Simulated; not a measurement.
# Run report: C7H17Al, geometry relaxation (part 1 of 3)

The run: geometry relaxation of C7H17Al. Method and program: RKS PBE0-D4/def2-TZVP.

The geometry is a transition state displaced along its imaginary mode. The reaction was set up to form Al1–C5 and C2–C6 and to break Al1–C2 (atoms counted from 1 in the order of the input); sticks are drawn by distance alone. Figures and captions count atoms from 1; the log counts them from 0 in places.

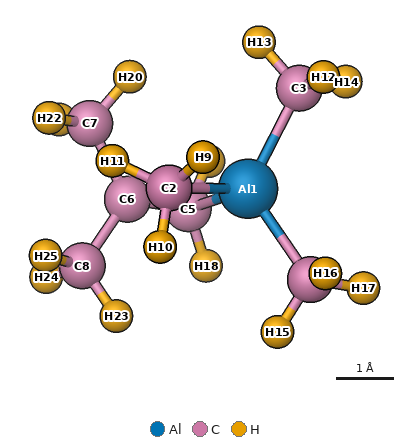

The structure as given in the input (ball-and-stick view, seen at a tilt; atoms are numbered from 1 in the order of the input). Sticks mark near contacts. Bond lengths as drawn: Al–C 1.95 to 2.23 Å, C–C 1.32 to 1.50 Å and C–H 1.09 to 1.11 Å.

**Summary**

```csv
quantity,value
outcome,converged
total energy,−14124.8113 eV
mean-field energy,−14124.2662 eV
dispersion energy,−0.5451 eV
SCF solution under orbital rotations,stable
largest force (length of the vector) at the end,0.003 eV/Å
dipole moment,3.17 D
hardware,"5 CPU threads and a GPU, shared host"
wall time,93 s (CPU time 92 s)
peak memory,1 GiB
```

**Input file**
```yaml
crystal:
  periodic: [false, false, false]
  atoms:
    - {symbol: Al, position_ang: [-0.355403, -0.812510, -0.590698]}
    - {symbol: C, position_ang: [1.010357, -1.069272, 0.779107]}
    - {symbol: C, position_ang: [0.412968, -1.041565, -2.422764]}
    - {symbol: C, position_ang: [-1.853777, -2.006330, -0.025786]}
    - {symbol: C, position_ang: [-1.005461, 1.310893, -0.384417]}
    - {symbol: C, position_ang: [0.016114, 1.368664, 0.454998]}
    - {symbol: C, position_ang: [1.369509, 1.833145, -0.001577]}
    - {symbol: C, position_ang: [-0.193007, 1.306600, 1.943532]}
    - {symbol: H, position_ang: [1.446944, -1.933368, 0.289076]}
    - {symbol: H, position_ang: [0.483915, -1.340418, 1.701609]}
    - {symbol: H, position_ang: [1.829020, -0.368279, 1.060605]}
    - {symbol: H, position_ang: [0.820485, -2.065704, -2.463775]}
    - {symbol: H, position_ang: [1.268279, -0.377594, -2.595062]}
    - {symbol: H, position_ang: [-0.257868, -0.945303, -3.280917]}
    - {symbol: H, position_ang: [-2.259477, -1.719718, 0.950782]}
    - {symbol: H, position_ang: [-1.396247, -2.999582, 0.120700]}
    - {symbol: H, position_ang: [-2.693132, -2.147398, -0.711666]}
    - {symbol: H, position_ang: [-2.023944, 1.227481, 0.006657]}
    - {symbol: H, position_ang: [-0.874327, 1.687153, -1.407559]}
    - {symbol: H, position_ang: [1.632594, 1.473249, -0.996510]}
    - {symbol: H, position_ang: [1.234637, 2.918682, -0.054039]}
    - {symbol: H, position_ang: [2.194218, 1.619077, 0.681591]}
    - {symbol: H, position_ang: [-1.047946, 0.699020, 2.238444]}
    - {symbol: H, position_ang: [-0.434335, 2.355964, 2.165506]}
    - {symbol: H, position_ang: [0.675883, 1.027012, 2.542165]}
basis:
  gaussian: {orbitals: def2-TZVP}
hamiltonian: {xc: pbe0, dispersion: d4}
relax: {f_tol: 0.005, max_steps: 200}
```

Command:
```bash
dft run in.yaml --threads 5 --pin off --events-out ev --progress --plain --max-ram 66560MiB --backend cuda --devices 0, --max-vram 37GiB
```

**What the program printed**
```
Functional definition: PBE0
  name "PBE0"
  cite "Adamo & Barone, J. Chem. Phys. 110, 6158 (1999) doi:10.1063/1.478522"
  cite "Perdew, Burke & Ernzerhof, Phys. Rev. Lett. 77, 3865 (1996) doi:10.1103/PhysRevLett.77.3865"
  parent pbe
  parameter a = 0.25
  parameter kappa = 0.804
  parameter beta = 0.06672455060314922
  exchange = (1 - a)*pbe_x(kappa = kappa, mu = beta*pi^2/3) + a*exact_x
  correlation = pbe_c(beta = beta)
2287 factors; their error is unknown
mean field evaluation 1: about -14099.6924 eV, gradient 1.0e2 eV
mean field evaluation 2: about -14090.7786 eV, gradient 1.1e2 eV
mean field evaluation 4: about -14123.4032 eV, gradient 6.9e0 eV
mean field evaluation 8: about -14123.5147 eV, gradient 4.0e-1 eV
mean field evaluation 16: about -14123.5001 eV, gradient 6.8e-3 eV
mean field -14123.50005915 eV, -519.0290539214 hartree, gradient 4.4e-5 eV, S^2 0.000000; 0 other end points of the search recorded, 0 dependent functions left out
the calculation of the forces begins
reference -14123.50010250 eV, -519.0290555146 hartree; 36, 36 occupied and 320, 320 virtual orbitals, 2287 factors
relax step   1: F+E_penalty+E_count = -14124.05457401 eV  Δ(F+E_penalty+E_count) = +0.000e0 eV  max|allowed force component| = 1.885e0 eV/Å  Δτ_max = 0.0000 Å  (32 SCF iters, accepted)
these checks for a lower state are left out or cut short: starts, cluster_reference, orbital_swaps, neighbouring_geometries, increment
2287 factors; their error is unknown
mean field -14123.89227848 eV, -519.0434677161 hartree, gradient 1.3e-5 eV, S^2 0.000000; 0 other end points of the search recorded, 0 dependent functions left out
[... from here on the field's lines of each further geometry are left out, up to the last ...]
relax step   2: F+E_penalty+E_count = -14124.44278612 eV  Δ(F+E_penalty+E_count) = -3.882e-1 eV  max|allowed force component| = 5.715e-1 eV/Å  Δτ_max = 0.1945 Å  (32 SCF iters, accepted)
relax step   3: F+E_penalty+E_count = -14124.62412227 eV  Δ(F+E_penalty+E_count) = -1.813e-1 eV  max|allowed force component| = 5.546e-1 eV/Å  Δτ_max = 0.1946 Å  (32 SCF iters, accepted)
relax step   4: F+E_penalty+E_count = -14124.72551144 eV  Δ(F+E_penalty+E_count) = -1.014e-1 eV  max|allowed force component| = 5.371e-1 eV/Å  Δτ_max = 0.1902 Å  (31 SCF iters, accepted)
relax step   5: F+E_penalty+E_count = -14124.75453219 eV  Δ(F+E_penalty+E_count) = -2.902e-2 eV  max|allowed force component| = 7.113e-1 eV/Å  Δτ_max = 0.2000 Å  (28 SCF iters, accepted)
relax step   6: F+E_penalty+E_count = -14124.77078941 eV  Δ(F+E_penalty+E_count) = -1.626e-2 eV  max|allowed force component| = 5.410e-1 eV/Å  Δτ_max = 0.1999 Å  (29 SCF iters, accepted)
relax step   7: F+E_penalty+E_count = -14124.79682348 eV  Δ(F+E_penalty+E_count) = -2.603e-2 eV  max|allowed force component| = 2.869e-1 eV/Å  Δτ_max = 0.0808 Å  (30 SCF iters, accepted)
relax step   8: F+E_penalty+E_count = -14124.79981903 eV  Δ(F+E_penalty+E_count) = -2.996e-3 eV  max|allowed force component| = 2.072e-1 eV/Å  Δτ_max = 0.0684 Å  (30 SCF iters, accepted)
relax step   9: F+E_penalty+E_count = -14124.80343978 eV  Δ(F+E_penalty+E_count) = -3.621e-3 eV  max|allowed force component| = 4.693e-2 eV/Å  Δτ_max = 0.0455 Å  (30 SCF iters, accepted)
relax step  10: F+E_penalty+E_count = -14124.80452307 eV  Δ(F+E_penalty+E_count) = -1.083e-3 eV  max|allowed force component| = 4.593e-2 eV/Å  Δτ_max = 0.0249 Å  (31 SCF iters, accepted)
relax step  11: F+E_penalty+E_count = -14124.80508759 eV  Δ(F+E_penalty+E_count) = -5.645e-4 eV  max|allowed force component| = 2.213e-2 eV/Å  Δτ_max = 0.0272 Å  (31 SCF iters, accepted)
relax step  12: F+E_penalty+E_count = -14124.80602633 eV  Δ(F+E_penalty+E_count) = -9.387e-4 eV  max|allowed force component| = 7.724e-2 eV/Å  Δτ_max = 0.0790 Å  (30 SCF iters, accepted)
relax step  13: F+E_penalty+E_count = -14124.80670276 eV  Δ(F+E_penalty+E_count) = -6.764e-4 eV  max|allowed force component| = 8.063e-2 eV/Å  Δτ_max = 0.0380 Å  (30 SCF iters, accepted)
relax step  14: F+E_penalty+E_count = -14124.80724743 eV  Δ(F+E_penalty+E_count) = -5.447e-4 eV  max|allowed force component| = 1.302e-1 eV/Å  Δτ_max = 0.1296 Å  (30 SCF iters, accepted)
relax step  15: F+E_penalty+E_count = -14124.80847192 eV  Δ(F+E_penalty+E_count) = -1.224e-3 eV  max|allowed force component| = 8.798e-2 eV/Å  Δτ_max = 0.0285 Å  (31 SCF iters, accepted)
relax step  16: F+E_penalty+E_count = -14124.80919023 eV  Δ(F+E_penalty+E_count) = -7.183e-4 eV  max|allowed force component| = 3.696e-2 eV/Å  Δτ_max = 0.0251 Å  (31 SCF iters, accepted)
relax step  17: F+E_penalty+E_count = -14124.80919196 eV  Δ(F+E_penalty+E_count) = -1.733e-6 eV  max|allowed force component| = 2.240e-2 eV/Å  Δτ_max = 0.0117 Å  (32 SCF iters, accepted)
relax step  18: F+E_penalty+E_count = -14124.80997197 eV  Δ(F+E_penalty+E_count) = -7.800e-4 eV  max|allowed force component| = 1.324e-2 eV/Å  Δτ_max = 0.0388 Å  (30 SCF iters, accepted)
relax step  19: F+E_penalty+E_count = -14124.81042276 eV  Δ(F+E_penalty+E_count) = -4.508e-4 eV  max|allowed force component| = 4.130e-2 eV/Å  Δτ_max = 0.0810 Å  (29 SCF iters, accepted)
relax step  20: F+E_penalty+E_count = -14124.81074703 eV  Δ(F+E_penalty+E_count) = -3.243e-4 eV  max|allowed force component| = 2.020e-2 eV/Å  Δτ_max = 0.0150 Å  (31 SCF iters, accepted)
relax step  21: F+E_penalty+E_count = -14124.81099817 eV  Δ(F+E_penalty+E_count) = -2.511e-4 eV  max|allowed force component| = 9.696e-3 eV/Å  Δτ_max = 0.0193 Å  (31 SCF iters, accepted)
relax step  22: F+E_penalty+E_count = -14124.81117159 eV  Δ(F+E_penalty+E_count) = -1.734e-4 eV  max|allowed force component| = 1.124e-2 eV/Å  Δτ_max = 0.0435 Å  (30 SCF iters, accepted)
relax step  23: F+E_penalty+E_count = -14124.81120734 eV  Δ(F+E_penalty+E_count) = -3.576e-5 eV  max|allowed force component| = 8.262e-3 eV/Å  Δτ_max = 0.0176 Å  (31 SCF iters, accepted)
the calculation of the forces begins
reference -14124.26619308 eV, -519.0572088242 hartree; 36, 36 occupied and 320, 320 virtual orbitals, 2287 factors
relax step  24: F+E_penalty+E_count = -14124.81121528 eV  Δ(F+E_penalty+E_count) = -7.939e-6 eV  max|allowed force component| = 3.092e-3 eV/Å  Δτ_max = 0.0019 Å  (32 SCF iters, accepted)
2287 factors; their error is unknown
mean field evaluation 192: about -14124.2008 eV, gradient 5.8e0 eV
```

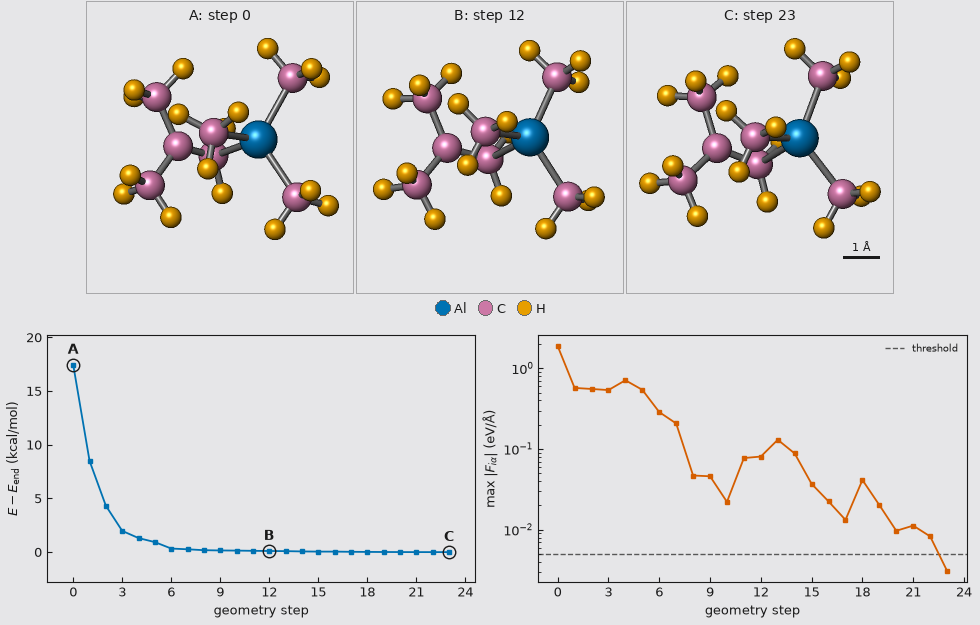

Frames of the relaxation (ball-and-stick view, seen at a tilt) above the curves, on which the letters mark them (the first geometry is step 0 here and step 1 in the log).

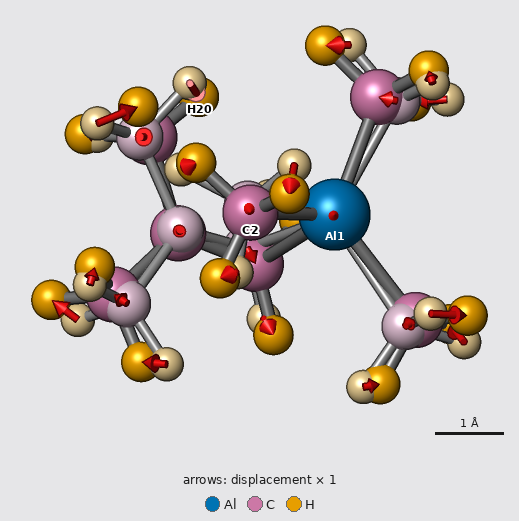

Start (faint) and end (solid) with the displacements as red arrows, at true length (ball-and-stick view, seen at a tilt). The two geometries are laid on each other by the best rigid fit. After 23 geometry steps the energy has fallen by 17.4 kcal/mol. Largest force component: 1.9 eV/Å at the start, 0.0031 eV/Å at the end. H20 moves most after the best rigid fit: 0.88 Å. Largest moves by element: H 0.88 Å, C 0.50 Å, Al 0.44 Å. Distances before and after: Al1–C5 2.230 → 2.513 Å, Al1–C3 2.000 → 1.973 Å, Al1–C2 1.951 → 1.974 Å, C5–C6 1.323 → 1.343 Å. Among the angles that change: C4–Al1–C5 108.9° → 89.7°, Al1–C2–H9 94.0° → 107.6°, Al1–C2–H11 127.5° → 114.7°. (Atoms are counted from 1 in the order of the input.)

```
mean field -14124.26614954 eV, -519.0572072240 hartree, gradient 1.1e-5 eV, S^2 0.000000; 1 other end points of the search recorded, 0 dependent functions left out
the calculation of the forces begins
reference -14124.26619308 eV, -519.0572088242 hartree; 36, 36 occupied and 320, 320 virtual orbitals, 2287 factors
Total energy: -14124.81125882 eV, -519.0772396209 hartree
Atom 0 at    -0.136133    -1.154069    -0.429993 Å, force     0.000724     0.000626    -0.000499 eV/Å
Atom 1 at     1.134216    -1.467712     1.047446 Å, force    -0.000155    -0.002560    -0.000391 eV/Å
Atom 2 at     0.625515    -0.933926    -2.236370 Å, force     0.000412    -0.000213    -0.003092 eV/Å
Atom 3 at    -1.917259    -1.985307    -0.255097 Å, force     0.000084     0.000480    -0.001863 eV/Å
Atom 4 at    -1.193695     1.118030    -0.250364 Å, force     0.002587    -0.001763     0.001389 eV/Å
Atom 5 at    -0.106885     1.528825     0.423221 Å, force     0.001305    -0.000266    -0.000502 eV/Å
Atom 6 at     1.111006     2.039636    -0.272176 Å, force    -0.001910    -0.000538     0.001328 eV/Å
Atom 7 at    -0.071914     1.560172     1.914807 Å, force     0.000174     0.001530    -0.001050 eV/Å
Atom 8 at     1.520764    -2.489320     0.940300 Å, force     0.000010     0.001215    -0.000239 eV/Å
Atom 9 at     0.674507    -1.415123     2.038744 Å, force    -0.000010     0.000421     0.000424 eV/Å
Atom 10 at     2.009585    -0.810787     1.044660 Å, force     0.000406     0.000450     0.000704 eV/Å
Atom 11 at     0.936970    -1.916155    -2.613067 Å, force    -0.000187     0.002131     0.000801 eV/Å
Atom 12 at     1.515980    -0.298475    -2.262934 Å, force    -0.002005    -0.001564    -0.000068 eV/Å
Atom 13 at    -0.089992    -0.537590    -2.964083 Å, force     0.001830    -0.000575     0.002179 eV/Å
Atom 14 at    -2.356838    -1.839110     0.736751 Å, force    -0.000811    -0.000113     0.001141 eV/Å
Atom 15 at    -1.829744    -3.068633    -0.402406 Å, force     0.000033    -0.000219     0.000487 eV/Å
Atom 16 at    -2.635771    -1.622709    -0.996461 Å, force    -0.000125    -0.000185     0.000376 eV/Å
Atom 17 at    -2.094846     0.816612     0.270544 Å, force    -0.000905     0.000992    -0.000687 eV/Å
Atom 18 at    -1.242302     1.185694    -1.332011 Å, force    -0.001261     0.000748    -0.000426 eV/Å
Atom 19 at     1.008755     2.008932    -1.356018 Å, force     0.001008     0.000047     0.000960 eV/Å
Atom 20 at     1.302803     3.072465     0.035692 Å, force    -0.000268    -0.000791    -0.000467 eV/Å
Atom 21 at     1.991180     1.457060     0.014857 Å, force    -0.000661     0.000904    -0.000946 eV/Å
Atom 22 at    -0.955393     1.097735     2.354641 Å, force     0.000279    -0.000255     0.000541 eV/Å
Atom 23 at    -0.018584     2.599904     2.254379 Å, force     0.000025    -0.000248    -0.000041 eV/Å
Atom 24 at     0.818073     1.053749     2.294940 Å, force    -0.000577    -0.000253    -0.000062 eV/Å
Dipole moment:     0.018346     0.624707     0.210818 e Å
```

**Trajectory as extended XYZ (Å, eV, eV/Å), 19 of the 24 frames kept, from step=1 to step=24**
```
25
Properties=species:S:1:pos:R:3:forces:R:3 step=1 energy=-14124.05457
Al   -0.3554   -0.8125   -0.5907   -0.2422  -0.6907  -0.5533
C     1.0104   -1.0693    0.7791    0.6410   0.5922   0.6496
C     0.4130   -1.0416   -2.4228    0.0303   0.0779   0.1820
C    -1.8538   -2.0063   -0.0258    0.1122   0.1245  -0.0089
C    -1.0055    1.3109   -0.3844   -1.8130   0.4566  -1.5010
C     0.0161    1.3687    0.4550    1.8855  -0.0979   1.7467
C     1.3695    1.8331   -0.0016   -0.3208   0.4425  -0.0205
C    -0.1930    1.3066    1.9435   -0.1715   0.5940  -0.2729
H     1.4469   -1.9334    0.2891    0.4052  -0.5692   0.3393
H     0.4839   -1.3404    1.7016    0.2497  -0.3352  -0.0955
H     1.8290   -0.3683    1.0606   -0.5265  -0.6977  -0.3822
H     0.8205   -2.0657   -2.4638   -0.0929   0.1508   0.0697
H     1.2683   -0.3776   -2.5951   -0.0194   0.0061  -0.0555
H    -0.2579   -0.9453   -3.2809   -0.0685   0.0699   0.0839
H    -2.2595   -1.7197    0.9508   -0.0525   0.0067  -0.0107
H    -1.3962   -2.9996    0.1207   -0.0353   0.1797  -0.0469
H    -2.6931   -2.1474   -0.7117    0.0228   0.1038  -0.0260
H    -2.0239    1.2275    0.0067    0.2423  -0.0734  -0.2393
H    -0.8743    1.6872   -1.4076   -0.1699  -0.3385   0.2919
H     1.6326    1.4732   -0.9965   -0.1050   0.0122  -0.0070
H     1.2346    2.9187   -0.0540    0.3801   0.1516  -0.1222
H     2.1942    1.6191    0.6816   -0.2803  -0.0429   0.0053
H    -1.0479    0.6990    2.2384   -0.0354  -0.0014  -0.1077
H    -0.4343    2.3560    2.1655   -0.0250  -0.0826   0.4014
H     0.6759    1.0270    2.5422   -0.0110  -0.0389  -0.3200
```

Hardware: one NVIDIA H100 GPU, with 5 threads of AMD EPYC 7R13. The machine and GPU were shared with other jobs. The program was a development build.
